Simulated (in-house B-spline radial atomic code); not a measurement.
# Yb³⁶⁺: binding energies from hole states

Aim: binding energies of the shells of Yb³⁶⁺, from runs with electrons taken out, set against the orbital energies of the parent.

Method: Dirac-Hartree-Fock, average of configuration, Fermi nucleus, basis-set limit. Code: in-house B-spline radial atomic code version 1.

## 1. What is computed

| Item | Value |
| --- | --- |
| element | ytterbium (Z = 70) |
| charge | +36 |
| electrons | 34 |
| configuration | [Ar] 3d10 4s2 4p4 |
| Hamiltonian | Dirac-Coulomb |
| nucleus | Fermi, rms radius 5.311 fm |

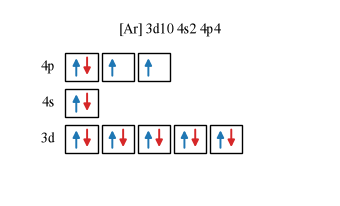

Occupation of the outer shells (arrows by Hund's rule).

The boxes draw the filling by Hund's rule, which heavy ions in jj coupling don't follow; these runs average over all states of the configuration.

Settings, as recorded:

```ini
Z = 70
electrons = 34.0
configuration = [Ar] 3d10 4s2 4p4
hamiltonian = dirac
method = hf
spin_polarised = False
nucleus = fermi
rms_radius = 5.3108
mass_number = 174
atomic_mass = 173.938867545
speed_of_light = 137.035999084
```

This reference run was done before. Its total energy is -13311.713260 hartree, and its levels are (the highest eight at most):

```
orbital  occupation  energy (eV)  <r> (bohr)
  3s1/2           2     -3919.41      0.2128
  3p1/2           2     -3697.08      0.2029
  3p3/2           4     -3463.18      0.2159
  3d3/2           4     -3096.06      0.1895
  3d5/2           6     -3045.24      0.1936
  4s1/2           2     -1784.87      0.4356
  4p1/2     1.33333     -1690.17      0.4337
  4p3/2     2.66667     -1618.82      0.4528
```

## 2. The 1s hole

Settings: those of step 1 with these lines changed.

```diff
@@ -1,4 +1,4 @@
 Z = 70
-electrons = 34.0
-configuration = [Ar] 3d10 4s2 4p4
+electrons = 33.0
+configuration = 1s1 2s2 2p6 3s2 3p6 3d10 4s2 4p4
 hamiltonian = dirac
```

Results of the run (chosen fields of its result record, rounded):

```text
{
  "status": "converged",
  "scf [iteration, energy, orbital gradient]": [
    [1, -10855.2043824, 8.21],
    [2, -10984.9277015, 1.51],
    [3, -10988.4739226, 0.621],
    [4, -10989.0936117, 0.257],
    [5, -10989.219147, 0.0427],
    [6, -10989.2230016, 0.00045],
    [7, -10989.2230019, 1.66e-05],
    [8, -10989.2230019, 3.39e-07]
  ],
  "energy [hartree]": {"total": -10989.2230019, "kinetic": 12163.1817968, "nuclear": -25684.5419676, "coulomb": 2711.01692298, "exact_exchange": -178.879754125},
  "breit [hartree]": {"gaunt": 7.723184, "retardation": -1.024336, "frequency_dependence": -0.1375446},
  "qed [hartree]": {"self_energy": 6.906731, "uehling": -1.181104, "wichmann_kroll": 0.04306163},
  "recoil [hartree]": 0.02414104,
  "total_with_corrections [hartree]": -10976.8688686,
  "orbitals [hartree, bohr; first row names the columns]": [
    ["name", "occ", "eps", "<r>"],
    ["1s1/2", 1.0, -2368.8461, 0.019612],
    ["2s1/2", 2.0, -458.01532, 0.081711],
    ["2p1/2", 2.0, -442.08554, 0.067646],
    ["2p3/2", 4.0, -401.51265, 0.075097],
    ["3s1/2", 2.0, -149.41036, 0.20988],
    ["3p1/2", 2.0, -141.75157, 0.19927],
    ["3p3/2", 4.0, -132.67595, 0.21221],
    ["3d3/2", 4.0, -119.10765, 0.18583],
    ["3d5/2", 6.0, -117.1029, 0.18991],
    ["4s1/2", 2.0, -68.463561, 0.42822],
    ["4p1/2", 1.3333, -65.105037, 0.42474],
    ["4p3/2", 2.6667, -62.3167, 0.44377]
  ],
  "sum_r [bohr^k]": {"-1": 366.9344, "1": 6.774799, "2": 2.147268},
  "energy_minus_base [hartree]": 2322.49026,
  "energy_minus_base_with_corrections [hartree]": 2311.79159
}
```

Wall time 0.5 s (1 thread, shared host).

energy_minus_base is the energy less that of the reference run.

## 3. The 2s hole

Settings: those of step 2 with these lines changed.

```diff
@@ -2,3 +2,3 @@
 electrons = 33.0
-configuration = 1s1 2s2 2p6 3s2 3p6 3d10 4s2 4p4
+configuration = 1s2 2s1 2p6 3s2 3p6 3d10 4s2 4p4
 hamiltonian = dirac
```

From the record:

```text
{
  "status": "converged",
  "scf [iteration, energy, orbital gradient]": [
    [1, -12739.7695605, 8.37],
    [2, -12863.1919826, 1.73],
    [3, -12866.4268696, 0.717],
    [4, -12866.9962642, 0.297],
    [5, -12867.1127292, 0.0514],
    [6, -12867.1161821, 0.00046],
    [7, -12867.1161825, 2.07e-05],
    [8, -12867.1161825, 4.26e-07]
  ],
  "energy [hartree]": {"total": -12867.1161825, "kinetic": 14316.8725967, "nuclear": -29791.1539962, "coulomb": 2817.6160375, "exact_exchange": -210.45082051},
  "breit [hartree]": {"gaunt": 14.61669, "retardation": -1.538066, "frequency_dependence": -0.2599136},
  "qed [hartree]": {"self_energy": 10.73163, "uehling": -1.89805, "wichmann_kroll": 0.0692939},
  "recoil [hartree]": 0.02619118,
  "total_with_corrections [hartree]": -12845.3684043,
  "orbitals [hartree, bohr; first row names the columns]": [
    ["name", "occ", "eps", "<r>"],
    ["1s1/2", 2.0, -2337.0483, 0.019659],
    ["2s1/2", 1.0, -454.76775, 0.08254],
    ["2p1/2", 2.0, -435.73916, 0.068373],
    ["2p3/2", 4.0, -396.65426, 0.075757],
    ["3s1/2", 2.0, -148.60334, 0.21071],
    ["3p1/2", 2.0, -140.82791, 0.20053],
    ["3p3/2", 4.0, -131.99246, 0.21328],
    ["3d3/2", 4.0, -118.94449, 0.1864],
    ["3d5/2", 6.0, -116.97653, 0.19041],
    ["4s1/2", 2.0, -68.226401, 0.42963],
    ["4p1/2", 1.3333, -64.83305, 0.42656],
    ["4p3/2", 2.6667, -62.109336, 0.44529]
  ],
  "sum_r [bohr^k]": {"-1": 425.6077, "1": 6.74075, "2": 2.156189},
  "energy_minus_base [hartree]": 444.597077,
  "energy_minus_base_with_corrections [hartree]": 443.292055
}
```

Run time: 0.49 s. Hardware: 1 thread, shared host.

## 4. The 2p1/2 hole

In configurations, a minus sign after the shell means j = l − 1/2 and a plus sign j = l + 1/2; the count of electrons follows.

Settings: those of step 3 with these lines changed.

```diff
@@ -2,3 +2,3 @@
 electrons = 33.0
-configuration = 1s2 2s1 2p6 3s2 3p6 3d10 4s2 4p4
+configuration = 1s2 2s2 2p-1 2p+4 3s2 3p6 3d10 4s2 4p4
 hamiltonian = dirac
```

From the record:

```text
{
  "status": "converged",
  "scf [iteration, energy, orbital gradient]": [
    [1, -12757.2668545, 8.76],
    [2, -12882.0043278, 1.82],
    [3, -12885.3045153, 0.744],
    [4, -12885.8848605, 0.304],
    [5, -12886.0033446, 0.0553],
    [6, -12886.006883, 0.000475],
    [7, -12886.0068834, 1.76e-05],
    [8, -12886.0068834, 3.06e-07]
  ],
  "energy [hartree]": {"total": -12886.0068834, "kinetic": 14343.042008, "nuclear": -29820.4828092, "coulomb": 2802.50204495, "exact_exchange": -211.068127154},
  "breit [hartree]": {"gaunt": 14.0268, "retardation": -1.452481, "frequency_dependence": -0.2511721},
  "qed [hartree]": {"self_energy": 11.36173, "uehling": -2.003044, "wichmann_kroll": 0.07297934},
  "recoil [hartree]": 0.0279411,
  "total_with_corrections [hartree]": -12864.2241297,
  "orbitals [hartree, bohr; first row names the columns]": [
    ["name", "occ", "eps", "<r>"],
    ["1s1/2", 2.0, -2339.8205, 0.019645],
    ["2s1/2", 2.0, -454.48417, 0.082208],
    ["2p1/2", 1.0, -438.05818, 0.06869],
    ["2p3/2", 4.0, -398.26174, 0.075621],
    ["3s1/2", 2.0, -148.86435, 0.21059],
    ["3p1/2", 2.0, -140.76973, 0.20029],
    ["3p3/2", 4.0, -132.1661, 0.21302],
    ["3d3/2", 4.0, -118.88274, 0.18645],
    ["3d5/2", 6.0, -117.09945, 0.19012],
    ["4s1/2", 2.0, -68.297418, 0.42925],
    ["4p1/2", 1.3333, -64.830866, 0.42649],
    ["4p3/2", 2.6667, -62.160864, 0.44492]
  ],
  "sum_r [bohr^k]": {"-1": 426.0279, "1": 6.748903, "2": 2.155116},
  "energy_minus_base [hartree]": 425.706376,
  "energy_minus_base_with_corrections [hartree]": 424.43633
}
```

Run time: 0.49 s. Hardware: 1 thread, shared host.

## 5. The 2p3/2 hole

Settings: those of step 4 with these lines changed.

```diff
@@ -2,3 +2,3 @@
 electrons = 33.0
-configuration = 1s2 2s2 2p-1 2p+4 3s2 3p6 3d10 4s2 4p4
+configuration = 1s2 2s2 2p-2 2p+3 3s2 3p6 3d10 4s2 4p4
 hamiltonian = dirac
```

From the record:

```text
{
  "status": "converged",
  "scf [iteration, energy, orbital gradient]": [
    [1, -12796.6449241, 8.29],
    [2, -12920.6303974, 1.83],
    [3, -12923.8597383, 0.752],
    [4, -12924.4299502, 0.31],
    [5, -12924.5471385, 0.055],
    [6, -12924.5505461, 0.000528],
    [7, -12924.5505465, 1.9e-05],
    [8, -12924.5505465, 3.24e-07]
  ],
  "energy [hartree]": {"total": -12924.5505465, "kinetic": 14473.3874315, "nuclear": -29997.3171966, "coulomb": 2811.60598096, "exact_exchange": -212.226762401},
  "breit [hartree]": {"gaunt": 14.45805, "retardation": -1.452333, "frequency_dependence": -0.201109},
  "qed [hartree]": {"self_energy": 11.31445, "uehling": -2.010385, "wichmann_kroll": 0.07328386},
  "recoil [hartree]": 0.02769664,
  "total_with_corrections [hartree]": -12902.3408986,
  "orbitals [hartree, bohr; first row names the columns]": [
    ["name", "occ", "eps", "<r>"],
    ["1s1/2", 2.0, -2337.9061, 0.01965],
    ["2s1/2", 2.0, -454.02623, 0.082254],
    ["2p1/2", 2.0, -436.88506, 0.068327],
    ["2p3/2", 3.0, -397.89843, 0.075957],
    ["3s1/2", 2.0, -148.79858, 0.21068],
    ["3p1/2", 2.0, -140.93384, 0.20039],
    ["3p3/2", 4.0, -131.98414, 0.21299],
    ["3d3/2", 4.0, -119.0272, 0.18622],
    ["3d5/2", 6.0, -116.94128, 0.19044],
    ["4s1/2", 2.0, -68.27755, 0.42938],
    ["4p1/2", 1.3333, -64.862856, 0.42637],
    ["4p3/2", 2.6667, -62.116685, 0.44533]
  ],
  "sum_r [bohr^k]": {"-1": 428.5541, "1": 6.744753, "2": 2.155774},
  "energy_minus_base [hartree]": 387.162713,
  "energy_minus_base_with_corrections [hartree]": 386.319561
}
```

Run time: 0.48 s. Hardware: 1 thread, shared host.

## 6. The 3s hole

Settings: those of step 5 with these lines changed.

```diff
@@ -2,3 +2,3 @@
 electrons = 33.0
-configuration = 1s2 2s2 2p-2 2p+3 3s2 3p6 3d10 4s2 4p4
+configuration = 1s2 2s2 2p6 3s1 3p6 3d10 4s2 4p4
 hamiltonian = dirac
```

From the record:

```text
{
  "status": "converged",
  "scf [iteration, energy, orbital gradient]": [
    [1, -13055.0758767, 7.84],
    [2, -13164.5553185, 1.35],
    [3, -13167.2681419, 0.565],
    [4, -13167.7474266, 0.241],
    [5, -13167.8461732, 0.039],
    [6, -13167.8490189, 0.000423],
    [7, -13167.8490192, 1.37e-05],
    [8, -13167.8490192, 3.14e-07]
  ],
  "energy [hartree]": {"total": -13167.8490192, "kinetic": 14693.3747285, "nuclear": -30534.1912338, "coulomb": 2893.51476611, "exact_exchange": -220.547280001},
  "breit [hartree]": {"gaunt": 15.29406, "retardation": -1.593265, "frequency_dependence": -0.2529333},
  "qed [hartree]": {"self_energy": 11.21067, "uehling": -1.981762, "wichmann_kroll": 0.07228202},
  "recoil [hartree]": 0.02696471,
  "total_with_corrections [hartree]": -13145.0729977,
  "orbitals [hartree, bohr; first row names the columns]": [
    ["name", "occ", "eps", "<r>"],
    ["1s1/2", 2.0, -2329.8519, 0.019659],
    ["2s1/2", 2.0, -449.94933, 0.08261],
    ["2p1/2", 2.0, -431.4652, 0.068676],
    ["2p3/2", 4.0, -392.77089, 0.076094],
    ["3s1/2", 1.0, -147.91717, 0.21261],
    ["3p1/2", 2.0, -139.3727, 0.20191],
    ["3p3/2", 4.0, -130.67258, 0.21478],
    ["3d3/2", 4.0, -117.64837, 0.18822],
    ["3d5/2", 6.0, -115.75043, 0.1922],
    ["4s1/2", 2.0, -67.939585, 0.43066],
    ["4p1/2", 1.3333, -64.53721, 0.42844],
    ["4p3/2", 2.6667, -61.832754, 0.44716]
  ],
  "sum_r [bohr^k]": {"-1": 436.2234, "1": 6.652905, "2": 2.13706},
  "energy_minus_base [hartree]": 143.864241,
  "energy_minus_base_with_corrections [hartree]": 143.587462
}
```

It took 0.49 s on 1 thread, shared host.

## 7. The 3p1/2 hole

Settings: those of step 6 with these lines changed.

```diff
@@ -2,3 +2,3 @@
 electrons = 33.0
-configuration = 1s2 2s2 2p6 3s1 3p6 3d10 4s2 4p4
+configuration = 1s2 2s2 2p6 3s2 3p-1 3p+4 3d10 4s2 4p4
 hamiltonian = dirac
```

From the record:

```text
{
  "status": "converged",
  "scf [iteration, energy, orbital gradient]": [
    [1, -13063.680838, 7.37],
    [2, -13172.8338671, 1.26],
    [3, -13175.4733988, 0.522],
    [4, -13175.9416996, 0.218],
    [5, -13176.0387339, 0.0366],
    [6, -13176.0414702, 0.000427],
    [7, -13176.0414705, 1.52e-05],
    [8, -13176.0414705, 4.3e-07]
  ],
  "energy [hartree]": {"total": -13176.0414705, "kinetic": 14703.9885681, "nuclear": -30547.7657612, "coulomb": 2888.76226438, "exact_exchange": -221.02654173},
  "breit [hartree]": {"gaunt": 15.17835, "retardation": -1.576807, "frequency_dependence": -0.2528993},
  "qed [hartree]": {"self_energy": 11.35478, "uehling": -2.005445, "wichmann_kroll": 0.07310894},
  "recoil [hartree]": 0.02732215,
  "total_with_corrections [hartree]": -13153.2430632,
  "orbitals [hartree, bohr; first row names the columns]": [
    ["name", "occ", "eps", "<r>"],
    ["1s1/2", 2.0, -2330.3494, 0.019657],
    ["2s1/2", 2.0, -450.34126, 0.082518],
    ["2p1/2", 2.0, -431.53091, 0.06874],
    ["2p3/2", 4.0, -393.06994, 0.076073],
    ["3s1/2", 2.0, -147.5423, 0.21188],
    ["3p1/2", 1.0, -139.90721, 0.20331],
    ["3p3/2", 4.0, -131.00397, 0.21462],
    ["3d3/2", 4.0, -117.51982, 0.18808],
    ["3d5/2", 6.0, -115.91644, 0.1921],
    ["4s1/2", 2.0, -68.014524, 0.4309],
    ["4p1/2", 1.3333, -64.492431, 0.42735],
    ["4p3/2", 2.6667, -61.866847, 0.44697]
  ],
  "sum_r [bohr^k]": {"-1": 436.4176, "1": 6.660095, "2": 2.139238},
  "energy_minus_base [hartree]": 135.671789,
  "energy_minus_base_with_corrections [hartree]": 135.417397
}
```

Wall time 0.51 s (1 thread, shared host).

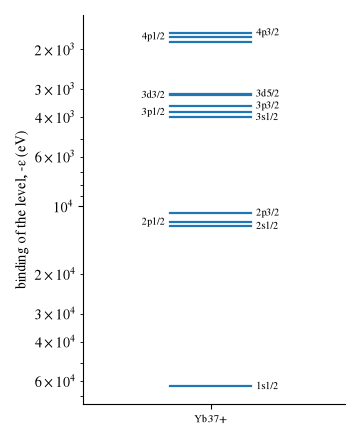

Orbital energies of this run on a logarithmic scale.

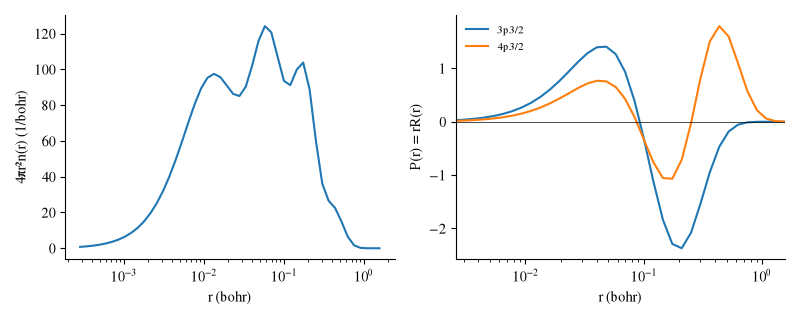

Radial density (left) and the radial functions of 3p3/2, 4p3/2 (right).

Clear maxima of the radial density (full grid of the record): 0.013, 0.058, 0.17 bohr.

(Part 1 of 2 ends here.)
